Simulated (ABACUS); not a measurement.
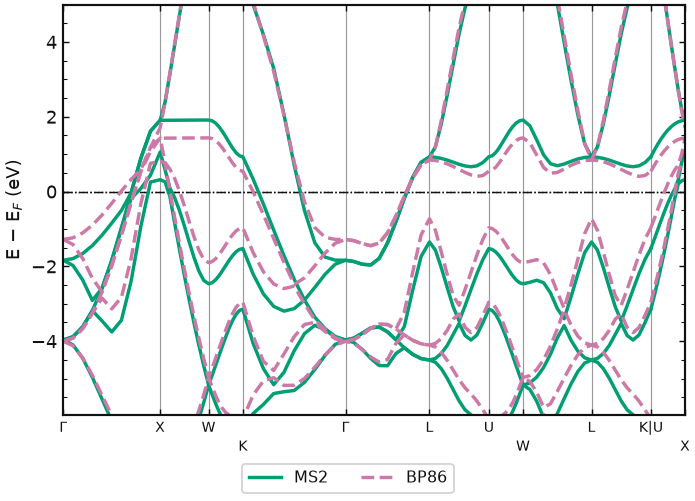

Band structures of fcc Ir, space group Fm-3m (No. 225), 1 atom in the primitive cell (cubic a = 3.831 Å), by two methods on the same cell. Each is counted from its own Fermi level.

> What changes from one method to the other?

Both give a metal. Levels within 1 eV of the Fermi level differ by 0.32 eV on average and by 0.62 eV at most (at L).

Settings. MS2: SG15 ONCV 1.2 PBE, no spin polarisation, no spin-orbit coupling, 1075 eV cutoff, Fermi-Dirac smearing of 0.05 eV (ABACUS 3.10.1). BP86: unnamed-code NC PBE, no spin polarisation, no spin-orbit coupling, 925 eV cutoff, Fermi-Dirac smearing of 0.05 eV (ABACUS 3.10.1).

The density is read from an earlier self-consistent run, whose mesh may be coarse. The potentials were made for another functional. Spin-orbit coupling is left out, which matters for Ir.

Wall time of the runs: BP86 band structure, 4.6 s on 4 MPI ranks of Intel Xeon Platinum 8175M (Skylake/Cascade Lake); MS2 band structure, 13 s on 4 MPI ranks of Intel Xeon Platinum 8488C (Sapphire Rapids). This isn't a like-for-like benchmark. The hosts were shared, so the times are rough.
